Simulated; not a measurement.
# HfSiO4: interstitial Cu, part 2 of 3

What does interstitial Cu do to the electrons of HfSiO4 (I4_1/amd host)? The defect is relaxed in a supercell and its densities are compared with the perfect crystal's.

DFT PBE, scalar-relativistic, plane waves, PAW. The steps go on from the part before.

## (4) The neutral defect

Contents of input.yaml:

```yaml
crystal:
  lattice:
    - [6.5725, 0.0, 0.0]
    - [0.0, 6.5725, 0.0]
    - [0.0, 0.0, 11.9264]
  atoms:
    - { symbol: Hf, position: [-0.0020920726, 0.4990561534, 0.1242627918] }
    - { symbol: Hf, position: [0.4948346557, -0.0023521918, 0.3719743719] }
    - { symbol: Hf, position: [0.0144393511, 0.5146329231, 0.6242350861] }
    - { symbol: Hf, position: [0.4893281835, -0.0058118734, 0.8765919217] }
    - { symbol: Hf, position: [-0.0079887216, -8.35951e-05, 0.0003139351] }
    - { symbol: Hf, position: [0.0010373569, -0.0039717494, 0.4957636747] }
    - { symbol: Hf, position: [0.4985838626, 0.4985359967, 0.2488637071] }
    - { symbol: Hf, position: [0.4986300486, 0.4959248112, 0.7514141517] }
    - { symbol: Si, position: [0.495649989, 0.0001246619, 0.1241856437] }
    - { symbol: Si, position: [0.0036658395, 0.4980073473, 0.3735471945] }
    - { symbol: Si, position: [0.4801959715, -0.0134157969, 0.6264561848], spin: 0.2 }
    - { symbol: Si, position: [-0.0031001068, 0.5040742289, 0.8748902406] }
    - { symbol: Si, position: [-0.0061483263, 0.0006652034, 0.2485027965] }
    - { symbol: Si, position: [0.499793915, 0.4956519928, 0.0001987296] }
    - { symbol: Si, position: [-0.0023291858, 0.0013505189, 0.7515740653] }
    - { symbol: Si, position: [0.5071126127, 0.5058031182, 0.4975074686] }
    - { symbol: O, position: [-0.0035517016, 0.8134827521, 0.1602721777] }
    - { symbol: O, position: [0.5056582282, 0.3145125105, 0.4095388703] }
    - { symbol: O, position: [0.0056104085, 0.8238885877, 0.6569221053] }
    - { symbol: O, position: [0.5031909257, 0.3121745264, 0.9086392547] }
    - { symbol: O, position: [0.6796526979, -0.0008997824, 0.0335771625] }
    - { symbol: O, position: [0.1836340216, 0.4883312633, 0.2805177452] }
    - { symbol: O, position: [0.6767896067, -0.0207219114, 0.5356456095], spin: 0.2 }
    - { symbol: O, position: [0.1841450245, 0.5061774853, 0.786061859] }
    - { symbol: O, position: [-0.0122517938, 0.1846874459, 0.1580311653] }
    - { symbol: O, position: [0.0187242807, 0.1905894345, 0.6624704563] }
    - { symbol: O, position: [0.4818441948, 0.6836248399, 0.402572317] }
    - { symbol: O, position: [0.5008128616, 0.6836296184, 0.9126651291] }
    - { symbol: O, position: [0.3078933296, 0.0038613717, 0.0360923646] }
    - { symbol: O, position: [0.3099819015, -0.0096674498, 0.5285008997] }
    - { symbol: O, position: [0.8136494045, 0.5040462012, 0.2865799188] }
    - { symbol: O, position: [0.8149605156, 0.5174321881, 0.7831812063] }
    - { symbol: O, position: [0.5007605882, 0.1835086933, 0.2154101954] }
    - { symbol: O, position: [0.0251024583, 0.6872093248, 0.4604237978] }
    - { symbol: O, position: [0.4408357809, 0.1670480534, 0.7214960064], spin: 0.2 }
    - { symbol: O, position: [-0.0056697383, 0.6848554168, 0.9679539795] }
    - { symbol: O, position: [0.1816539359, 0.0083789627, 0.3366418227] }
    - { symbol: O, position: [0.6833100682, 0.4959337668, 0.0915093824] }
    - { symbol: O, position: [0.1726081135, -0.0141303615, 0.8468020828] }
    - { symbol: O, position: [0.7041094854, 0.5660140704, 0.5735925986], spin: 0.06 }
    - { symbol: O, position: [0.0029938783, 0.3145663833, 0.465542018] }
    - { symbol: O, position: [0.4960294224, 0.8133894597, 0.2128464832] }
    - { symbol: O, position: [-0.0050954328, 0.314534851, 0.9625979388] }
    - { symbol: O, position: [0.487041107, 0.8065668451, 0.7184819822] }
    - { symbol: O, position: [0.3120968472, 0.4939594297, 0.0885444097] }
    - { symbol: O, position: [0.8118699029, -0.0034453644, 0.3413370369] }
    - { symbol: O, position: [0.3256627301, 0.5018081871, 0.5908639263] }
    - { symbol: O, position: [0.8039358885, 0.004631982, 0.835973922] }
    - { symbol: Cu, position: [0.719564099, 0.251746338, 0.621424349], spin: 0.2 }
magnetization:
  spin_polarized: true
basis:
  ecutwfc: 420
  fft_grid_basis: typed
kpoints:
  mp_grid: { grid: [2, 2, 1] }
hamiltonian:
  xc: pbe
  pseudopotentials: { kind: paw }
scf:
  occupations: { method: gaussian, width: 0.05 }
output:
  forces: true
  stress: false
  eigenvalues: true
  bader: true
  write_density: true
  volumetric_format: npy
  populations: true
```

The run is started by

```bash
dft run input.yaml --threads 4 --pin off --max-ram 10240MiB --backend cpu --events-out ev --progress --plain --runs-dir out
```

The log of the run:

```text
Warning: RAYON_NUM_THREADS=4 ignored (pool sized by the plan → 4); use --threads N
Engine: dft, aarch64-unknown-linux-gnu
Pseudopotentials: kind: paw
Pseudopotential: Hf, paw, valence charge 26, recommended cutoff 420 eV (normal), Hf.paw
Pseudopotential: Si, paw, valence charge 4, recommended cutoff 420 eV (normal), Si.paw
Pseudopotential: O, paw, valence charge 6, recommended cutoff 420 eV (normal), O.paw
Pseudopotential: Cu, paw, valence charge 19, recommended cutoff 420 eV (normal), Cu.paw
Functional definition: PBE
  parameter kappa = 0.804
  parameter beta = 0.06672455060314922
  exchange = pbe_x(kappa = kappa, mu = beta*pi^2/3)
  correlation = pbe_c(beta = beta)
Crystal: 49 atoms, lattice volume = 515.194 Å³
Basis set: ecut = 420 eV, 10083 PW (Γ), exchange–correlation on 90×90×160 points (8 copies of the dense FFT grid, shifted against one another)
Bands: 275, of which v1, the nominal top of the filled ones, is band 226 counted from 1 (225 counted from 0)
Symmetry: 1 space group operations
Space group: P1 (ITA 1), of the structure as read, at distance tolerance 8.0e-5 Å
Magnetic group: BNS 1.1 (UNI 1), of the structure as read, at distance tolerance 8.0e-5 Å
k-points: 4
Non-local potential: Hf, projectors of the file, l = 0: 3, l = 1: 2, l = 2: 2, l = 3: 3
Non-local potential: Si, projectors of the file, l = 0: 2, l = 1: 2, l = 2: 2
Non-local potential: O, projectors of the file, l = 0: 2, l = 1: 2, l = 2: 1
Non-local potential: Cu, projectors of the file, l = 0: 3, l = 1: 2, l = 2: 3, l = 3: 1
PAW form: soft (Blöchl's): semilocal exchange-correlation on the pseudo side does not see the compensation charge
PAW one-centre angular grid: Hf, 590 points (default); XC on 64 Gauss nodes
PAW one-centre angular grid: Si, 110 points (default); XC on 64 Gauss nodes
PAW one-centre angular grid: O, 110 points (default); XC on 64 Gauss nodes
PAW one-centre angular grid: Cu, 590 points (default); XC on 64 Gauss nodes
Initial density: superposition of atomic densities (chi_scale 0.1, normalization cell, long waves kept (reshape's long-wave potential 0.53 eV rms))
Starting moments: Σ|m| = 0.86 μB on 5 of 49 sites
Initial wavefunctions: pseudopotential atomic-orbital guess
Functional: x = pbe(κ = 0.804, μ = 0.2195149727645171), c = pbe(β = 0.06672455060314922)
SCF iter   1: F=—  HF=-155732.274481 eV  |F-HF|=—  |Δ(HF+E_count)|=         —  Δρ=5.67e-2 (↑5.67e-2 ↓5.52e-2)  dr2=1.21e2  dr2_m=7.56e-2  M=0.057 μB ∫|m|=0.122 μB  β_m=0.30  ethr=3.10e-3  ⟨swp⟩=6.0  Hψ=7641  notcnv=0  defer=226
Mixer restart at iter 1: flushing history
preconditioner: auto → Resta (q_TF=auto, 2.668 Å⁻¹)  ε∞=5.3  [insulator: Δε(μ)=0.080 eV  Ē_g=15.373 eV  σ=0.050 eV  W_gap=0.74  n_scr=166 (ndim 8)  ℏωp=31.8 eV  f_vac=0.000  D(μ)=5.22/eV (n_scr^D=20)  ε∞_Penn≈5.3]
spin=Collinear: Resta preconditioning applied to the charge; magnetization (m = ρ↑ − ρ↓) channel mixes plain (no charge-response kernel on spin).
SCF iter   2: F=—  HF=-155711.326734 eV  |F-HF|=—  |Δ(HF+E_count)|=    2.09e1  Δρ=3.56e-2 (↑3.56e-2 ↓3.50e-2)  dr2=4.48e1  dr2_m=4.30e-2  M=0.447 μB ∫|m|=0.463 μB  β_m=0.49  ethr=3.10e-3  ⟨swp⟩=3.0  Hψ=4357  notcnv=0  defer=336
preconditioner: auto → Kerker (q_TF=auto, 2.668 Å⁻¹)  [metal: Δε(μ)=0.022 eV  Ē_g=15.117 eV  σ=0.050 eV  W_gap=0.25  n_scr=166 (ndim 8)  ℏωp=31.8 eV  f_vac=0.000  D(μ)=12.38/eV (n_scr^D=74)]
spin=Collinear: Kerker preconditioning applied to the charge; magnetization (m = ρ↑ − ρ↓) channel mixes plain (no charge-response kernel on spin).
SCF iter   3: F=—  HF=-155705.556594 eV  |F-HF|=—  |Δ(HF+E_count)|=    5.77e0  Δρ=1.58e-2 (↑1.54e-2 ↓1.58e-2)  dr2=7.56e0  dr2_m=5.00e-3  M=0.495 μB ∫|m|=0.521 μB  β_m=0.50  ethr=3.10e-3  ⟨swp⟩=3.0  Hψ=4163  notcnv=0  defer=330
SCF iter   4: F=—  HF=-155705.693173 eV  |F-HF|=—  |Δ(HF+E_count)|=   1.37e-1  Δρ=9.39e-3 (↑9.39e-3 ↓8.91e-3)  dr2=2.04e0  dr2_m=4.07e-3  M=0.498 μB ∫|m|=0.540 μB  β_m=0.60  ethr=1.68e-3  ⟨swp⟩=3.1  Hψ=4413  notcnv=0  defer=330
SCF iter   5: F=—  HF=-155705.883752 eV  |F-HF|=—  |Δ(HF+E_count)|=   1.91e-1  Δρ=7.83e-3 (↑7.70e-3 ↓7.83e-3)  dr2=1.58e0  dr2_m=6.26e-4  M=0.500 μB ∫|m|=0.538 μB  β_m=0.57  ethr=4.53e-4  ⟨swp⟩=3.2  Hψ=4426  notcnv=0  defer=329
SCF iter   6: F=—  HF=-155705.663000 eV  |F-HF|=—  |Δ(HF+E_count)|=   2.21e-1  Δρ=2.50e-3 (↑2.50e-3 ↓2.43e-3)  dr2=4.58e-1  dr2_m=1.39e-4  M=0.501 μB ∫|m|=0.546 μB  β_m=0.68  ethr=3.50e-4  ⟨swp⟩=3.0  Hψ=4432  notcnv=0  defer=329
SCF iter   7: F=—  HF=-155705.626161 eV  |F-HF|=—  |Δ(HF+E_count)|=   3.68e-2  Δρ=1.48e-3 (↑1.48e-3 ↓1.41e-3)  dr2=2.14e-1  dr2_m=2.12e-4  M=0.505 μB ∫|m|=0.552 μB  β_m=0.71  ethr=1.02e-4  ⟨swp⟩=2.0  Hψ=3749  notcnv=0  defer=329
preconditioner: auto → Resta (q_TF=auto, 2.668 Å⁻¹)  ε∞=4.7  [insulator: Δε(μ)=0.084 eV  Ē_g=17.462 eV  σ=0.050 eV  W_gap=0.76  n_scr=166 (ndim 8)  ℏωp=33.8 eV  f_vac=0.032  D(μ)=2.98/eV (n_scr^D=6)  ε∞_Penn≈4.7]
spin=Collinear: Resta preconditioning applied to the charge; magnetization (m = ρ↑ − ρ↓) channel mixes plain (no charge-response kernel on spin).
SCF iter   8: F=—  HF=-155705.595766 eV  |F-HF|=—  |Δ(HF+E_count)|=   3.04e-2  Δρ=1.02e-3 (↑1.02e-3 ↓9.77e-4)  dr2=3.18e-2  dr2_m=7.56e-5  M=0.505 μB ∫|m|=0.553 μB  β_m=0.78  ethr=4.75e-5  ⟨swp⟩=3.8  Hψ=4052  notcnv=0  defer=330
SCF iter   9: F=—  HF=-155705.595026 eV  |F-HF|=—  |Δ(HF+E_count)|=   7.41e-4  Δρ=4.10e-4 (↑3.94e-4 ↓4.10e-4)  dr2=3.31e-3  dr2_m=2.12e-5  M=0.504 μB ∫|m|=0.550 μB  β_m=0.78  ethr=7.06e-6  ⟨swp⟩=2.4  Hψ=4227  notcnv=0  defer=326
SCF iter  10: F=—  HF=-155705.594842 eV  |F-HF|=—  |Δ(HF+E_count)|=   1.84e-4  Δρ=2.24e-4 (↑2.20e-4 ↓2.24e-4)  dr2=8.53e-4  dr2_m=4.19e-6  M=0.503 μB ∫|m|=0.549 μB  β_m=0.68  ethr=7.34e-7  ⟨swp⟩=2.0  Hψ=3989  notcnv=0  defer=326
SCF iter  11: F=—  HF=-155705.594411 eV  |F-HF|=—  |Δ(HF+E_count)|=   4.30e-4  Δρ=8.25e-5 (↑8.25e-5 ↓8.25e-5)  dr2=1.45e-4  dr2_m=7.88e-7  M=0.503 μB ∫|m|=0.548 μB  β_m=0.72  ethr=1.89e-7  ⟨swp⟩=3.0  Hψ=4064  notcnv=0  defer=326
SCF iter  12: F=—  HF=-155705.594443 eV  |F-HF|=—  |Δ(HF+E_count)|=   3.15e-5  Δρ=6.18e-5 (↑6.18e-5 ↓5.56e-5)  dr2=5.06e-5  dr2_m=1.14e-7  M=0.502 μB ∫|m|=0.547 μB  β_m=0.65  ethr=3.21e-8  ⟨swp⟩=2.1  Hψ=3998  notcnv=0  defer=326
SCF iter  13: F=—  HF=-155705.594279 eV  |F-HF|=—  |Δ(HF+E_count)|=   1.64e-4  Δρ=1.84e-5 (↑1.74e-5 ↓1.84e-5)  dr2=6.77e-6  dr2_m=2.95e-8  M=0.502 μB ∫|m|=0.547 μB  β_m=0.62  ethr=1.12e-8  ⟨swp⟩=2.0  Hψ=4005  notcnv=0  defer=326
SCF iter  14: F=—  HF=-155705.594280 eV  |F-HF|=—  |Δ(HF+E_count)|=   1.62e-6  Δρ=1.37e-5 (↑1.37e-5 ↓1.26e-5)  dr2=2.82e-6  dr2_m=4.08e-9  M=0.502 μB ∫|m|=0.547 μB  β_m=0.61  ethr=1.50e-9  ⟨swp⟩=2.0  Hψ=4005  notcnv=0  defer=326
SCF iter  15: F=—  HF=-155705.594281 eV  |F-HF|=—  |Δ(HF+E_count)|=   4.31e-7  Δρ=1.04e-5 (↑1.04e-5 ↓1.03e-5)  dr2=1.60e-6  dr2_m=5.04e-10  M=0.502 μB ∫|m|=0.547 μB  β_m=0.58  ethr=6.25e-10  ⟨swp⟩=2.0  Hψ=4005  notcnv=0  defer=326
SCF iter  16: F=—  HF=-155705.594281 eV  |F-HF|=—  |Δ(HF+E_count)|=   4.89e-9  Δρ=5.01e-6 (↑5.01e-6 ↓4.88e-6)  dr2=3.88e-7  dr2_m=2.08e-10  M=0.502 μB ∫|m|=0.547 μB  β_m=0.78  ethr=3.55e-10  ⟨swp⟩=2.0  Hψ=3103  notcnv=0  defer=326
SCF iter  17: F=-155705.594281 eV  HF=-155705.594281 eV  |F-HF|=3.00e-8  |Δ(HF+E_count)|=   6.32e-8  Δρ=1.39e-6 (↑1.39e-6 ↓1.32e-6)  dr2=3.11e-8  dr2_m=2.88e-11  M=0.502 μB ∫|m|=0.547 μB  ethr=2.22e-11  ⟨swp⟩=11.1  Hψ=12184  notcnv=0
SCF 1 converged in 17 iterations: F = -155705.594281 eV  dr2 = 3.11e-8
SCF converged after 17 iterations
Magnetization: 0.5024 μB (225.7512 up, 225.2488 down)
Absolute magnetization: 0.5520 μB (∫|ρ↑−ρ↓|, with the PAW one-centre terms)
Spin contamination: 0.0019 ħ² per cell (⟨S²⟩ above its minimum at these occupations)
Per-site moments (μB) at R_I (Å): [(0.00012828178502862856, 0.8680526550455603), (0.0017801966759432917, 0.8652877351439244), (0.009357199279604331, 0.8540577527307812), (0.0038661954201207657, 0.861035440580399), (0.0007294940106971263, 0.8625217831223738), (0.0019050143774384473, 0.8530802453351815), (0.0007291664519464816, 0.868403251808241), (0.04745316405305083, 0.8582162679208483), (5.3644918647916645e-5, 0.6682523028927578), (7.885449278911011e-5, 0.6694916306111685), (0.0003261372181401523, 0.665965584680343), (0.0005149980820073529, 0.6694641601037482), (3.339465265597441e-5, 0.6678300538493473), (4.686677866192088e-5, 0.6672201166377982), (0.00021141622268458995, 0.6679714959651998), (0.00028296229175211237, 0.6723155255127866), (4.19010605457804e-5, 0.6678300538493473), (0.00277196455515125, 0.6754806611395525), (0.00035615413032392127, 0.6699102964634628), (-0.00044892256373837194, 0.6711358709270046), (0.00038791298999010446, 0.6690082761468518), (-1.3877252466886872e-5, 0.6694916306111685), (0.011087575787333125, 0.6957495908354557), (0.0013879057651185345, 0.6698612220475263), (0.00011594664630808053, 0.6687983641496884), (0.010600563495075472, 0.67723129651318), (0.0007563612259744622, 0.6747211546590774), (0.0017343860195254731, 0.6672201166377982), (7.184433870819884e-5, 0.6686153115632476), (0.0012158160151176072, 0.667305339864686), (2.432835774495382e-5, 0.6698625944527318), (0.007958095103180152, 0.6694641601037482), (0.00025070403940824325, 0.6699230521628701), (0.0007708681599595914, 0.6702043181455624), (0.04020688829707848, 0.6851147662553353), (0.0005719026173839189, 0.6707381211541197), (7.720291337629075e-5, 0.6691055047689403), (0.00012898082909675794, 0.670329916900875), (0.001710013891507, 0.6679714959651998), (0.05554323928965267, 0.6723155255127866), (0.00019554135932676523, 0.6724414188326588), (2.6191073637835237e-5, 0.6682523028927578), (-1.5244052883984606e-5, 0.6710263881163988), (-0.0006850414662387818, 0.665965584680343), (6.698011816985893e-5, 0.6692370561110998), (0.0001456636993936137, 0.6724091016641336), (0.002369886382461104, 0.6730969766062108), (0.0005928976874192853, 0.6696022921799093), (0.025275900551230038, 0.8521166023047472)]
Free energy (F): -155705.594281 eV
Harris-Foulkes:  -155705.594281 eV  (|F-HF|=3.00e-8)
Internal energy: -155705.589991 eV  (E = F + TS)
E sigma→0 (E₀):  -155705.592136 eV
Entropy (-TS):   -0.004290 eV (-0.088 meV/atom)
Fermi energy:    15.090432 eV
--- Per-component energies (eV) ---
  E_band       = -1017.304396
  E_kinetic    = 9722.011232
  E_local      = -68782.097769  (includes V_loc(G=0)·N_el)
  E_nonlocal   = -7808.630626
  E_hartree    = 30879.669228
  E_xc         = -5316.097645
  E_vxc        = -5665.084450  (∫ρ·V_xc dr)
  E_paw        = -66265.144414  (= ΣΔE_a)
  E_vpaw       = 9757.067010  (= ΣTr[D̂ρ^β])
  E_aug_tail   = 0.080462  (compensation charges beyond the density's cutoff)
  E_ewald      = -48135.380459
  E_smearing   = -0.004290  (= −TS)
  E_closure    = -0.000000  (closes the sum)
  Σ components = -155705.594281   (vs F -155705.594281, Δ=0.00e0)
--- Forces (eV/Å), atoms counted from 1 ---
  atom   1  Hf    -0.00130836    -0.00165634     0.00345646
  atom   2  Hf    -0.00568343     0.00848618     0.00204010
  atom   3  Hf     0.00971216     0.02427769     0.00686900
  atom   4  Hf    -0.00624225     0.00161074    -0.00980256
  atom   5  Hf    -0.00106003    -0.00021513    -0.00139814
  atom   6  Hf     0.00286298    -0.00898835    -0.00370878
  atom   7  Hf    -0.00226553    -0.00247521     0.00148745
  atom   8  Hf    -0.00909285    -0.00081841     0.00397375
  atom   9  Si     0.00461154     0.00453889     0.00443566
  atom  10  Si     0.00028561     0.00390936     0.00351614
  atom  11  Si     0.00257185     0.01985774     0.01389920
  atom  12  Si     0.00149414     0.00230130    -0.00115790
  atom  13  Si     0.00256351     0.00324928     0.01182512
  atom  14  Si    -0.00229938     0.00232940    -0.00724501
  atom  15  Si     0.00949589    -0.01071856     0.00509291
  atom  16  Si    -0.00182167    -0.00132137    -0.00056717
  atom  17  O     -0.00091479    -0.00437866    -0.00434151
  atom  18  O     -0.00076625    -0.00140585    -0.00926294
  atom  19  O      0.00195355    -0.00556380     0.00335315
  atom  20  O      0.00023261     0.00523806     0.00184439
  atom  21  O     -0.00037098    -0.00094338     0.00536547
  atom  22  O      0.00093469     0.00112235    -0.00469212
  atom  23  O      0.01312026    -0.00083856    -0.00869343
  atom  24  O     -0.00468350    -0.00369701    -0.00548952
  atom  25  O      0.00139546     0.00167930    -0.00265033
  atom  26  O     -0.00048338     0.00424639     0.00485163
  atom  27  O      0.00163777    -0.00627439     0.00042623
  atom  28  O     -0.00039489    -0.00109668     0.00427354
  atom  29  O     -0.00282539    -0.00143598     0.00302154
  atom  30  O     -0.00623329    -0.00176698    -0.00252158
  atom  31  O     -0.00144874    -0.00154429     0.00055436
  atom  32  O      0.00863798    -0.00397070    -0.00197368
  atom  33  O     -0.00033584     0.00192525    -0.00264879
  atom  34  O      0.00257467    -0.00269764     0.00154302
  atom  35  O     -0.00413016    -0.00263105     0.01064376
  atom  36  O      0.00051693     0.00029677     0.00272399
  atom  37  O     -0.00329924    -0.00190945     0.00061701
  atom  38  O      0.00426684    -0.00023461     0.00102951
  atom  39  O     -0.00017539     0.00173145    -0.00000261
  atom  40  O      0.01140525    -0.00737184     0.00659559
  atom  41  O     -0.00464675     0.00069349    -0.00411499
  atom  42  O      0.00085533    -0.00094095    -0.00354095
  atom  43  O      0.00127733     0.00030729     0.00206330
  atom  44  O      0.00646914    -0.00291208    -0.00947216
  atom  45  O     -0.00175963     0.00132186    -0.00150767
  atom  46  O      0.00164625     0.00300247    -0.00494290
  atom  47  O     -0.01421813     0.00861554    -0.00201737
  atom  48  O     -0.00100428     0.00049518    -0.00955913
  atom  49  Cu    -0.01305326    -0.02340019    -0.00415042
  max |Σ_I F_I| component: 4.06e-5 eV/Å
--- Band table (eV; the first three rows and the last of 8) ---
[... 4 lines left out ...]
--- Löwdin populations: 49 sites ---
  site symbol       q [e]    m [muB]
     0     Hf     24.4851     0.0002
     1     Hf     24.4899     0.0043
     2     Hf     24.5998     0.0264
     3     Hf     24.5024     0.0104
     4     Hf     24.4889     0.0018
     5     Hf     24.5239     0.0049
     6     Hf     24.4916     0.0019
     7     Hf     24.6381     0.1450
     8     Si      2.3319     0.0004
     9     Si      2.3323     0.0002
    10     Si      2.4226     0.0105
    11     Si      2.3373     0.0036
    12     Si      2.3290     0.0002
    13     Si      2.3328     0.0005
    14     Si      2.3530     0.0025
    15     Si      2.4093     0.0102
    16      O      6.7201     0.0001
    17      O      6.7227     0.0026
    18      O      6.7003     0.0004
    19      O      6.7186    -0.0005
    20      O      6.7156     0.0007
    21      O      6.7131    -0.0000
    22      O      6.7327     0.0128
    23      O      6.7144     0.0031
    24      O      6.7152     0.0002
    25      O      6.7459     0.0133
    26      O      6.7066     0.0005
    27      O      6.7183     0.0039
    28      O      6.7195     0.0001
    29      O      6.6968     0.0012
    30      O      6.7243     0.0000
    31      O      6.7264     0.0082
    32      O      6.7151     0.0004
    33      O      6.7058     0.0006
    34      O      6.7104     0.0418
    35      O      6.7133     0.0007
    36      O      6.7111     0.0001
    37      O      6.7157     0.0003
    38      O      6.7029     0.0017
    39      O      6.7374     0.0646
    40      O      6.7332     0.0006
    41      O      6.7189     0.0001
    42      O      6.7228     0.0000
    43      O      6.7014    -0.0006
    44      O      6.7214     0.0001
    45      O      6.7152     0.0002
    46      O      6.7002     0.0021
    47      O      6.7280     0.0004
    48     Cu     18.3759     0.0992
  spilling = 0.005794 (of n_electrons = 451.000000)
--- Bader charges: 49 sites ---
  site symbol  charge [e]  shift [e]    m [muB]
     0     Hf      2.7193     0.0048     0.0002
     1     Hf      2.7142     0.0048     0.0034
     2     Hf      2.6283     0.0045     0.0197
     3     Hf      2.7092     0.0049     0.0073
     4     Hf      2.7165     0.0049     0.0014
     5     Hf      2.6946     0.0048     0.0037
     6     Hf      2.7157     0.0049     0.0014
     7     Hf      2.5735     0.0042     0.1047
     8     Si      3.2570     0.0114     0.0001
     9     Si      3.2546     0.0114     0.0002
    10     Si      3.2051     0.0102     0.0027
    11     Si      3.2528     0.0114     0.0011
    12     Si      3.2564     0.0111     0.0001
    13     Si      3.2561     0.0111     0.0001
    14     Si      3.2490     0.0108     0.0006
    15     Si      3.2268     0.0113     0.0032
    16      O     -1.4963     0.0014     0.0001
    17      O     -1.5009     0.0018     0.0071
    18      O     -1.4868     0.0013     0.0016
    19      O     -1.4955     0.0017     0.0001
    20      O     -1.4954     0.0015     0.0009
    21      O     -1.4905     0.0016     0.0001
    22      O     -1.4671     0.0013     0.0178
    23      O     -1.4932     0.0016     0.0048
    24      O     -1.4948     0.0016     0.0002
    25      O     -1.4736     0.0012     0.0152
    26      O     -1.4790     0.0013     0.0016
    27      O     -1.4931     0.0013     0.0042
    28      O     -1.4954     0.0017     0.0002
    29      O     -1.4843     0.0010     0.0028
    30      O     -1.4981     0.0018     0.0001
    31      O     -1.5043     0.0018     0.0181
    32      O     -1.4931     0.0016     0.0006
    33      O     -1.4860     0.0015     0.0018
    34      O     -1.4654     0.0020     0.0556
    35      O     -1.4909     0.0016     0.0014
    36      O     -1.4881     0.0016     0.0003
    37      O     -1.4935     0.0016     0.0004
    38      O     -1.4869     0.0011     0.0034
    39      O     -1.4776     0.0020     0.0709
    40      O     -1.4994     0.0018     0.0013
    41      O     -1.4942     0.0017     0.0002
    42      O     -1.4965     0.0018     0.0001
    43      O     -1.4871     0.0012     0.0017
    44      O     -1.4953     0.0017     0.0001
    45      O     -1.4933     0.0016     0.0006
    46      O     -1.4954     0.0014     0.0090
    47      O     -1.5075     0.0019     0.0028
    48     Cu      0.2695     0.0011     0.1273
  estimated error of the sums over rays = 5.3e-4 e
```

Wall time 5.1 min (4 threads of Arm Neoverse N1, shared host); peak memory 3 GiB.

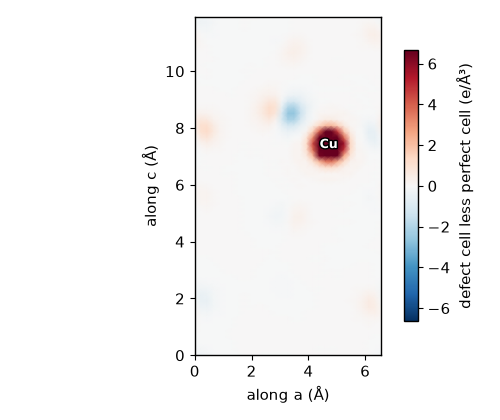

Density of the defect cell less that of the perfect one in a lattice plane of the grid's cell (edges 6.57 and 11.93 Å, at 0.252 of the third edge), which holds Cu; moved atoms show as pairs of gain and loss.

(Part 2 of 3 ends here.)
